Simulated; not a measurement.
**Single-point calculation, with input and output: C6H7F5O2Ti**

- system: C6H7F5O2Ti
- method: RHF, rpa/6-31G*

Some settings of this run were made unusual or wrong on purpose. The geometry comes from this level: PBE0-D4/def2-TZVP.

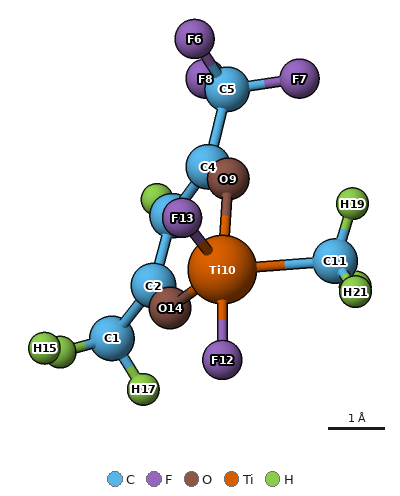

Figure 1. The structure as given in the input (ball-and-stick view, seen at a tilt; atoms are numbered from 1 in the order of the input). Sticks mark near contacts.

Input file:
```yaml
crystal:
  periodic: [false, false, false]
  atoms:
    - {symbol: C, position_ang: [-1.750213, -1.907433, 1.741125]}
    - {symbol: C, position_ang: [-0.964952, -0.890566, 0.987306]}
    - {symbol: C, position_ang: [-1.517279, -0.218453, -0.104012]}
    - {symbol: C, position_ang: [-0.781411, 0.757577, -0.753396]}
    - {symbol: C, position_ang: [-1.397550, 1.524817, -1.930329]}
    - {symbol: F, position_ang: [-1.442781, 2.825323, -1.656674]}
    - {symbol: F, position_ang: [-0.656427, 1.351667, -3.022748]}
    - {symbol: F, position_ang: [-2.637291, 1.115860, -2.204138]}
    - {symbol: O, position_ang: [0.389007, 1.111882, -0.473368]}
    - {symbol: Ti, position_ang: [1.747951, 0.461685, 0.911567]}
    - {symbol: C, position_ang: [2.907940, 0.045362, -0.733958]}
    - {symbol: F, position_ang: [2.748861, -0.503119, 2.004302]}
    - {symbol: F, position_ang: [2.011561, 2.100360, 1.479274]}
    - {symbol: O, position_ang: [0.216715, -0.678670, 1.406124]}
    - {symbol: H, position_ang: [-1.788768, -1.286132, 3.082000]}
    - {symbol: H, position_ang: [-1.838768, -1.586132, 2.782000]}
    - {symbol: H, position_ang: [-1.200342, -2.851448, 1.746461]}
    - {symbol: H, position_ang: [-2.522947, -0.440501, -0.422977]}
    - {symbol: H, position_ang: [2.794240, 0.812406, -1.499932]}
    - {symbol: H, position_ang: [2.565366, -0.920485, -1.122429]}
    - {symbol: H, position_ang: [3.945764, -0.040390, -0.406476]}
basis:
  gaussian: {orbitals: "6-31G*"}
hamiltonian: {xc: {name: HF}}
correlation: {method: rpa}
```

Launch command:
```bash
dft run in.yaml --threads 11 --pin off --events-out ev --progress --plain --max-ram 166912MiB --backend cpu
```

Log:
```
Functional definition: HF
  name "HF"
  cite "Fock, Z. Phys. 61, 126 (1930) doi:10.1007/BF01340294"
  parent pbe
  exchange = exact_x
  correlation = 0
2338 factors; integrals over basis functions are off by at most 1.0e-3 eV
mean field evaluation 1: about -46960.5490 eV, gradient 8.6e1 eV
mean field evaluation 2: about -46960.6980 eV, gradient 8.6e1 eV
mean field evaluation 4: about -46975.7492 eV, gradient 1.0e1 eV
mean field evaluation 8: about -46976.0926 eV, gradient 6.1e-1 eV
mean field evaluation 16: about -46967.5389 eV, gradient 1.3e1 eV
mean field -46976.09638513 eV, -1726.3397006118 hartree, gradient 7.4e-6 eV, S^2 0.000000; 1 other end points of the search recorded, 0 dependent functions left out
18 core orbitals not correlated: weight in the atoms' cores, before any rotation towards them, 1.000 or more for the frozen orbitals, at most 0.000 for the correlated occupied ones
reference -46976.09638513 eV, -1726.3397006118 hartree; 45, 45 occupied and 182, 182 virtual orbitals, 2338 factors
Total energy: -47042.75752848 eV, -1728.7894524454 hartree
```

What the run reported:

| quantity | value |
| --- | --- |
| outcome | converged |
| total energy | −47042.7575 eV |
| mean-field energy | −46976.0964 eV |
| SCF solution under orbital rotations | stable |
| hardware | 11 CPU threads, shared host |
| wall time | 6.5 s (CPU time 51 s) |
| peak memory | 1.8 GiB |

What went wrong:

A setting was made wrong on purpose: two atoms are placed far too close. The run converged all the same; its numbers are those of the faulty input and shouldn't be used.

Hardware used: 11 threads of AMD EPYC 7R13. The machine was shared, and the program was a development build.
